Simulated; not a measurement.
**Molecular dynamics of CH8OSSi2 (part 1 of 2)**

System: CH8OSSi2.
Method: RKS r2SCAN/6-31G*.

The geometry comes from this level: PBE0-D4/def2-TZVP. Figures and captions count atoms from 1; the log counts them from 0 in places.

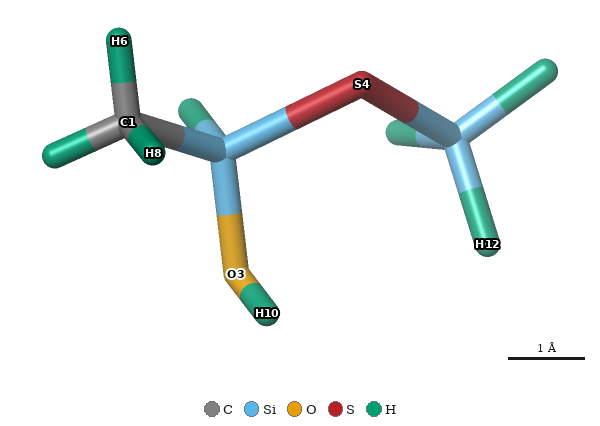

**Figure 1.** The structure as given in the input (stick view, seen at a tilt; atoms are numbered from 1 in the order of the input).

**Input**
```yaml
crystal:
  periodic: [false, false, false]
  atoms:
    - {symbol: C, position_ang: [-2.346933, -0.158539, 0.441919]}
    - {symbol: Si, position_ang: [-0.651967, -0.160886, -0.316229]}
    - {symbol: O, position_ang: [0.011760, -1.663281, -0.432625]}
    - {symbol: S, position_ang: [0.553341, 1.119892, 0.907801]}
    - {symbol: Si, position_ang: [2.416225, 0.809320, -0.094325]}
    - {symbol: H, position_ang: [-2.762727, 0.851994, 0.447522]}
    - {symbol: H, position_ang: [-3.016211, -0.803106, -0.133518]}
    - {symbol: H, position_ang: [-2.320776, -0.519548, 1.472877]}
    - {symbol: H, position_ang: [-0.663175, 0.331841, -1.712346]}
    - {symbol: H, position_ang: [0.237553, -2.109417, 0.385687]}
    - {symbol: H, position_ang: [3.290746, 1.950733, 0.270638]}
    - {symbol: H, position_ang: [3.060529, -0.454996, 0.341653]}
    - {symbol: H, position_ang: [2.212133, 0.771296, -1.564359]}
basis:
  gaussian: {orbitals: "6-31G*"}
hamiltonian: {xc: {name: r2SCAN}}
md: {timestep: 1 fs, n_steps: 20, ensemble: nvt_nose_hoover, temperature: 1000, initial_velocities: maxwell_boltzmann, seed: 52}
```

Machine: 4 threads of Intel Xeon, 15 GiB of memory available, shared host.

Launched with:
```bash
dft run in.yaml --threads 4 --pin off --events-out ev --progress --plain --max-ram 10444MiB
```

**Output**
```
Functional definition: r2SCAN
  name "r2SCAN"
  cite "Furness, Kaplan, Ning, Perdew & Sun, J. Phys. Chem. Lett. 11, 8208 (2020) doi:10.1021/acs.jpclett.0c02405"
  cite "Furness, Kaplan, Ning, Perdew & Sun, J. Phys. Chem. Lett. 11, 9248 (2020) doi:10.1021/acs.jpclett.0c03077"
  parent r2scan
  parameter k0 = 0.174
  parameter k1 = 0.065
  parameter a1 = 4.9479
  exchange = r2scan_x(k0 = k0, k1 = k1, a1 = a1)
  correlation = r2scan_c
1284 factors; their error is unknown
mean field evaluation 1: about -29794.4197 eV, gradient 6.4e1 eV
mean field evaluation 2: about -29782.0945 eV, gradient 1.0e2 eV
mean field evaluation 4: about -29802.4863 eV, gradient 4.5e0 eV
mean field evaluation 8: about -29802.5328 eV, gradient 7.1e-2 eV
mean field evaluation 16: about -29802.4308 eV, gradient 1.0e-4 eV
mean field -29802.43082674 eV, -1095.2191320696 hartree, gradient 1.7e-5 eV, S^2 0.000000; 0 other end points of the search recorded, 0 dependent functions left out
the calculation of the forces begins
reference -29802.43083787 eV, -1095.2191324786 hartree; 33, 33 occupied and 70, 70 virtual orbitals, 1284 factors
md step     0: t =     0.00 fs  T =  1000.0 K  F+E_penalty+E_count = -29802.43082674 eV  E_kin = 1.421860 eV  conserved = -29801.00896675 eV  (28 SCF iters)
these checks for a lower state are left out or cut short: starts, cluster_reference, orbital_swaps, neighbouring_geometries, increment
1284 factors; their error is unknown
mean field -29802.33808922 eV, -1095.2157240286 hartree, gradient 1.9e-5 eV, S^2 0.000000; 0 other end points of the search recorded, 0 dependent functions left out
[... from here on the field's lines of each further geometry are left out, up to the last ...]
md step     1: t =     1.00 fs  T =   937.3 K  F+E_penalty+E_count = -29802.33808922 eV  E_kin = 1.332673 eV  conserved = -29801.00541862 eV  (30 SCF iters)
md step     2: t =     2.00 fs  T =   789.6 K  F+E_penalty+E_count = -29802.11787445 eV  E_kin = 1.122706 eV  conserved = -29800.99519001 eV  (30 SCF iters)
md step     3: t =     3.00 fs  T =   656.4 K  F+E_penalty+E_count = -29801.92257494 eV  E_kin = 0.933341 eV  conserved = -29800.98931385 eV  (31 SCF iters)
md step     4: t =     4.00 fs  T =   596.1 K  F+E_penalty+E_count = -29801.84052793 eV  E_kin = 0.847627 eV  conserved = -29800.99309090 eV  (29 SCF iters)
md step     5: t =     5.00 fs  T =   576.5 K  F+E_penalty+E_count = -29801.81920157 eV  E_kin = 0.819705 eV  conserved = -29800.99985739 eV  (31 SCF iters)
md step     6: t =     6.00 fs  T =   532.5 K  F+E_penalty+E_count = -29801.75785816 eV  E_kin = 0.757173 eV  conserved = -29801.00127363 eV  (29 SCF iters)
md step     7: t =     7.00 fs  T =   446.7 K  F+E_penalty+E_count = -29801.63096668 eV  E_kin = 0.635125 eV  conserved = -29800.99669641 eV  (30 SCF iters)
md step     8: t =     8.00 fs  T =   358.4 K  F+E_penalty+E_count = -29801.50089212 eV  E_kin = 0.509596 eV  conserved = -29800.99243267 eV  (30 SCF iters)
md step     9: t =     9.00 fs  T =   308.2 K  F+E_penalty+E_count = -29801.42918654 eV  E_kin = 0.438189 eV  conserved = -29800.99242831 eV  (30 SCF iters)
md step    10: t =    10.00 fs  T =   300.2 K  F+E_penalty+E_count = -29801.41893061 eV  E_kin = 0.426865 eV  conserved = -29800.99382600 eV  (30 SCF iters)
md step    11: t =    11.00 fs  T =   323.6 K  F+E_penalty+E_count = -29801.45143218 eV  E_kin = 0.460139 eV  conserved = -29800.99345400 eV  (30 SCF iters)
md step    12: t =    12.00 fs  T =   380.2 K  F+E_penalty+E_count = -29801.53062123 eV  E_kin = 0.540581 eV  conserved = -29800.99272131 eV  (31 SCF iters)
md step    13: t =    13.00 fs  T =   472.2 K  F+E_penalty+E_count = -29801.66322317 eV  E_kin = 0.671418 eV  conserved = -29800.99519196 eV  (30 SCF iters)
md step    14: t =    14.00 fs  T =   573.4 K  F+E_penalty+E_count = -29801.81091367 eV  E_kin = 0.815254 eV  conserved = -29800.99999088 eV  (30 SCF iters)
md step    15: t =    15.00 fs  T =   638.7 K  F+E_penalty+E_count = -29801.90480987 eV  E_kin = 0.908189 eV  conserved = -29801.00212189 eV  (29 SCF iters)
md step    16: t =    16.00 fs  T =   647.3 K  F+E_penalty+E_count = -29801.91395858 eV  E_kin = 0.920440 eV  conserved = -29801.00032913 eV  (30 SCF iters)
md step    17: t =    17.00 fs  T =   618.7 K  F+E_penalty+E_count = -29801.86753750 eV  E_kin = 0.879675 eV  conserved = -29800.99602827 eV  (30 SCF iters)
md step    18: t =    18.00 fs  T =   599.4 K  F+E_penalty+E_count = -29801.83440867 eV  E_kin = 0.852235 eV  conserved = -29800.99171125 eV  (30 SCF iters)
md step    19: t =    19.00 fs  T =   631.1 K  F+E_penalty+E_count = -29801.87912617 eV  E_kin = 0.897358 eV  conserved = -29800.99276372 eV  (30 SCF iters)
the calculation of the forces begins
reference -29801.98570136 eV, -1095.2027740135 hartree; 33, 33 occupied and 70, 70 virtual orbitals, 1284 factors
1284 factors; their error is unknown
mean field evaluation 192: about -29801.9857 eV, gradient 4.4e-3 eV
mean field -29801.98569002 eV, -1095.2027735970 hartree, gradient 2.1e-5 eV, S^2 0.000000; 1 other end points of the search recorded, 0 dependent functions left out
the calculation of the forces begins
reference -29801.98570136 eV, -1095.2027740135 hartree; 33, 33 occupied and 70, 70 virtual orbitals, 1284 factors
md step    20: t =    20.00 fs  T =   702.4 K  F+E_penalty+E_count = -29801.98569002 eV  E_kin = 0.998691 eV  conserved = -29800.99964631 eV  (29 SCF iters)
```

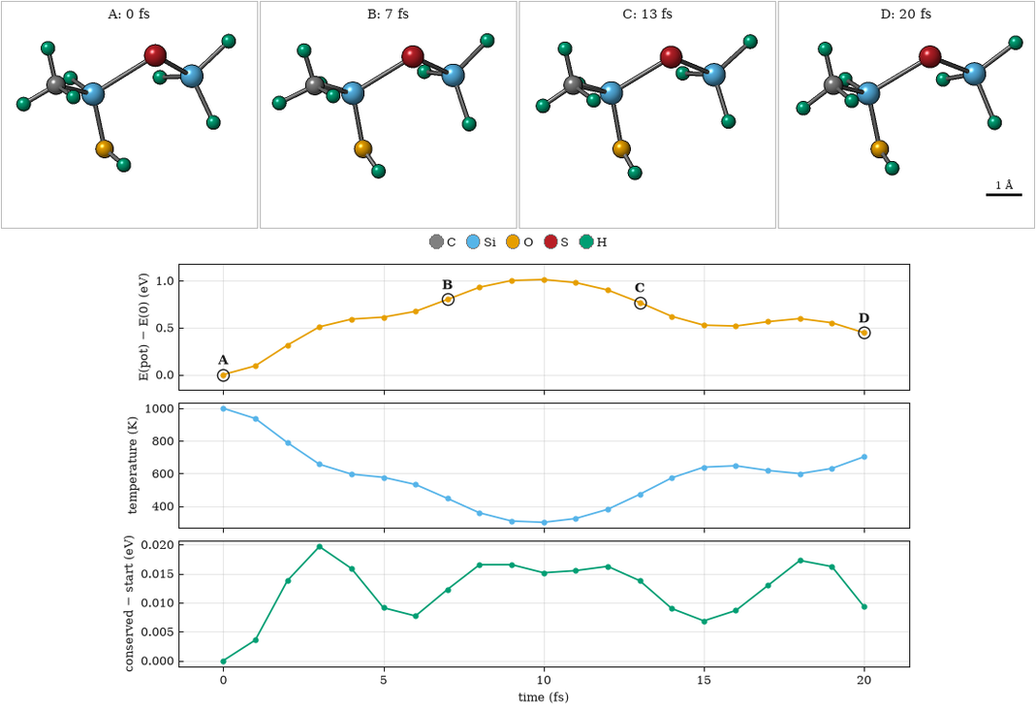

**Figure 2.** Frames of the molecular dynamics (ball-and-stick, seen at a tilt) above the curves, on which the letters mark them. The trajectory kept here has 21 frames over 20 fs. The temperature starts at 1000 K, ranges from 300 to 1000 K and averages 535 K over the second half. The potential energy ends 0.445 eV above its first value. The conserved quantity stays within 0.02 eV. After an unweighted best fit of the last frame on the first, the root-mean-square displacement is 0.15 Å, and H10 has moved furthest (0.28 Å).

```
Total energy: -29801.98570136 eV, -1095.2027740135 hartree
Atom 0 at    -2.402465    -0.175307     0.565071 Å, force     1.271951    -0.776125    -2.606082 eV/Å
Atom 1 at    -0.704930    -0.154444    -0.335845 Å, force    -0.551746    -0.638241     0.532028 eV/Å
Atom 2 at    -0.057009    -1.680298    -0.438678 Å, force    -0.037704    -0.958703     0.581795 eV/Å
Atom 3 at     0.536186     1.076055     0.811272 Å, force     1.021140     1.083628     0.761062 eV/Å
Atom 4 at     2.548124     0.888445    -0.037198 Å, force    -0.227500    -1.523125     1.997519 eV/Å
Atom 5 at    -2.828538     0.814806     0.588245 Å, force    -0.562408     0.235444     0.143589 eV/Å
Atom 6 at    -2.939672    -0.913219    -0.082034 Å, force    -0.307334     0.750420     0.466053 eV/Å
Atom 7 at    -2.274037    -0.632091     1.510793 Å, force     0.017171    -0.247104     1.393872 eV/Å
Atom 8 at    -0.727024     0.286945    -1.733676 Å, force    -0.158411     0.095555    -0.328987 eV/Å
Atom 9 at    -0.038249    -2.246437     0.374351 Å, force    -0.021045     0.799370    -0.850973 eV/Å
Atom 10 at     3.488006     1.924026     0.491555 Å, force    -0.350274     0.134289    -0.323093 eV/Å
Atom 11 at     3.130736    -0.459321     0.441842 Å, force    -0.248215     0.783191    -0.245448 eV/Å
Atom 12 at     2.326381     0.724143    -1.429279 Å, force     0.154375     0.261400    -1.521333 eV/Å
Dipole moment:    -0.072765    -0.176617     0.035480 e Å
```

**Trajectory as extended XYZ (Å, eV, eV/Å), 21 frames, from step=0 to step=20**
```
13
Properties=species:S:1:pos:R:3:forces:R:3 step=0 time_fs=0.0 energy=-29802.43083 temperature=1000.0
C    -2.3469   -0.1585    0.4419    0.0179   0.0272  -0.0105
Si   -0.6520   -0.1609   -0.3162   -0.2246   0.3338  -0.0384
O     0.0118   -1.6633   -0.4326    0.1889  -0.2908  -0.4759
S     0.5533    1.1199    0.9078   -0.0320   0.1354   0.1400
Si    2.4162    0.8093   -0.0943    0.1028   0.0287   0.0120
H    -2.7627    0.8520    0.4475   -0.0899   0.1143   0.0222
H    -3.0162   -0.8031   -0.1335   -0.1065  -0.0742  -0.0494
H    -2.3208   -0.5195    1.4729   -0.0359  -0.0387   0.1347
H    -0.6632    0.3318   -1.7123    0.0047  -0.0001  -0.0592
H     0.2376   -2.1094    0.3857    0.0767  -0.1960   0.3832
H     3.2907    1.9507    0.2706    0.0443   0.0208  -0.0020
H     3.0605   -0.4550    0.3417    0.0498  -0.0536   0.0000
H     2.2121    0.7713   -1.5644    0.0038  -0.0067  -0.0567
13
Properties=species:S:1:pos:R:3:forces:R:3 step=1 time_fs=1.0 energy=-29802.33809 temperature=937.3
C    -2.3496   -0.1627    0.4403    0.2976   0.6111   1.3710
Si   -0.6489   -0.1559   -0.3160   -0.5167  -0.1487   0.5390
O     0.0066   -1.6620   -0.4310    0.3784  -0.6544  -0.0029
S     0.5505    1.1141    0.9009    0.0726   0.3438   0.2354
Si    2.4229    0.8143   -0.0905    0.1610  -0.5417   0.8576
H    -2.8012    0.8403    0.4738    0.1798   0.0073  -0.0402
H    -3.0322   -0.7777   -0.1078   -0.4974  -0.7042  -0.4848
H    -2.3172   -0.5159    1.5031   -0.0397   0.1173  -0.6867
H    -0.7049    0.2901   -1.6905    0.0902   0.2869  -0.7165
H     0.2374   -2.1516    0.3758   -0.1194   0.2322  -0.1496
H     3.3024    1.9474    0.2128    0.2308   0.2474   0.2657
H     3.0418   -0.4852    0.3566   -0.0416   0.3347  -0.1212
H     2.2443    0.8058   -1.5150   -0.1955  -0.1317  -1.0668
13
Properties=species:S:1:pos:R:3:forces:R:3 step=2 time_fs=2.0 energy=-29802.11787 temperature=789.6
C    -2.3520   -0.1664    0.4398    0.3772   1.0714   2.2808
Si   -0.6459   -0.1509   -0.3156   -0.7793  -0.5909   0.9835
O     0.0016   -1.6610   -0.4294    0.5361  -0.9870   0.3674
S     0.5477    1.1084    0.8940    0.1855   0.5544   0.3315
Si    2.4296    0.8191   -0.0864    0.1982  -1.0077   1.6553
H    -2.8379    0.8287    0.4998    0.4476  -0.0930  -0.1108
H    -3.0529   -0.7591   -0.0866   -0.6902  -1.1057  -0.7334
H    -2.3141   -0.5112    1.5267   -0.0439   0.1687  -1.2109
H    -0.7458    0.2512   -1.6755    0.1428   0.5106  -1.2630
H     0.2361   -2.1917    0.3644   -0.2846   0.6392  -0.5665
H     3.3163    1.9465    0.1576    0.3733   0.4143   0.5036
H     3.0227   -0.5121    0.3703   -0.0898   0.6577  -0.2252
H     2.2745    0.8391   -1.4759   -0.3731  -0.2321  -2.0123
13
Properties=species:S:1:pos:R:3:forces:R:3 step=3 time_fs=3.0 energy=-29801.92258 temperature=656.4
C    -2.3541   -0.1693    0.4412    0.0829   1.1825   2.5351
Si   -0.6433   -0.1461   -0.3148   -1.0325  -0.9419   1.0826
O    -0.0031   -1.6607   -0.4275    0.5946  -1.1186   0.4533
S     0.5449    1.1029    0.8873    0.3056   0.7639   0.4313
Si    2.4364    0.8235   -0.0817    0.2144  -1.2742   2.0140
H    -2.8704    0.8162    0.5246    0.6636  -0.1297  -0.1888
H    -3.0802   -0.7510   -0.0725   -0.4712  -1.1133  -0.6684
H    -2.3113   -0.5048    1.5388   -0.0409   0.1167  -1.3853
H    -0.7853    0.2171   -1.6725    0.1883   0.6203  -1.4895
H     0.2321   -2.2255    0.3477   -0.3550   0.8590  -0.6800
H     3.3338    1.9495    0.1072    0.4231   0.4649   0.6949
H     3.0027   -0.5328    0.3819   -0.0897   0.8811  -0.2993
H     2.3012    0.8702   -1.4560   -0.4831  -0.3105  -2.4997
13
Properties=species:S:1:pos:R:3:forces:R:3 step=4 time_fs=4.0 energy=-29801.84053 temperature=596.1
C    -2.3561   -0.1712    0.4446   -0.4943   0.9775   2.2015
Si   -0.6410   -0.1417   -0.3137   -1.3091  -1.1963   0.7458
O    -0.0074   -1.6610   -0.4254    0.5316  -0.9599   0.2150
S     0.5422    1.0976    0.8807    0.4309   0.9685   0.5370
Si    2.4433    0.8275   -0.0764    0.2199  -1.2806   1.6755
H    -2.8965    0.8025    0.5477    0.7921  -0.0779  -0.2673
H    -3.1120   -0.7536   -0.0648    0.0988  -0.8011  -0.3681
H    -2.3090   -0.4973    1.5376   -0.0257  -0.0257  -1.2133
H    -0.8230    0.1890   -1.6839    0.2624   0.6141  -1.2997
H     0.2247   -2.2512    0.3244   -0.3109   0.8037  -0.4503
H     3.3553    1.9570    0.0634    0.3583   0.3787   0.8354
H     2.9818   -0.5451    0.3906   -0.0446   0.9887  -0.3362
H     2.3232    0.8983   -1.4601   -0.5094  -0.3897  -2.2755
13
Properties=species:S:1:pos:R:3:forces:R:3 step=5 time_fs=5.0 energy=-29801.81920 temperature=576.5
C    -2.3585   -0.1723    0.4497   -1.0685   0.6585   1.4657
Si   -0.6391   -0.1377   -0.3123   -1.6217  -1.3904   0.0824
O    -0.0113   -1.6620   -0.4231    0.3636  -0.5096  -0.2923
S     0.5396    1.0926    0.8742    0.5579   1.1638   0.6470
Si    2.4502    0.8311   -0.0704    0.2267  -1.0330   0.7658
H    -2.9151    0.7880    0.5682    0.8169   0.0623  -0.3355
H    -3.1429   -0.7639   -0.0606    0.7485  -0.3837  -0.0228
H    -2.3069   -0.4901    1.5247    0.0056  -0.2472  -0.7088
H    -0.8582    0.1668   -1.7076    0.3787   0.5378  -0.7871
H     0.2143   -2.2692    0.2968   -0.1683   0.4682   0.0622
H     3.3802    1.9681    0.0276    0.1962   0.1827   0.9304
H     2.9605   -0.5479    0.3961    0.0401   0.9727  -0.3320
H     2.3404    0.9227   -1.4860   -0.4756  -0.4821  -1.4750
13
Properties=species:S:1:pos:R:3:forces:R:3 step=6 time_fs=6.0 energy=-29801.75786 temperature=532.5
C    -2.3618   -0.1729    0.4560   -1.4126   0.3855   0.5094
Si   -0.6378   -0.1341   -0.3109   -1.9502  -1.5627  -0.6847
O    -0.0151   -1.6632   -0.4211    0.1562   0.0934  -0.8920
S     0.5372    1.0880    0.8679    0.6831   1.3454   0.7570
Si    2.4573    0.8343   -0.0642    0.2278  -0.6005  -0.3455
H    -2.9258    0.7742    0.5855    0.7416   0.2716  -0.3802
H    -3.1666   -0.7778   -0.0567    1.2452  -0.0268   0.2301
H    -2.3047   -0.4852    1.5051    0.0545  -0.5235   0.0633
H    -0.8897    0.1497   -1.7389    0.5181   0.4460  -0.1544
H     0.2023   -2.2827    0.2698    0.0110  -0.0199   0.6716
H     3.4070    1.9810    0.0007   -0.0181  -0.0646   0.9880
H     2.9396   -0.5413    0.3984    0.1591   0.8285  -0.2849
H     2.3530    0.9425   -1.5259   -0.4157  -0.5724  -0.4778
```

Time and hardware: the run behind this (13 atoms in its input) needed 25 s on 4 threads of Intel Xeon 6975P-C. The machine was shared with other jobs. The program was a development build.
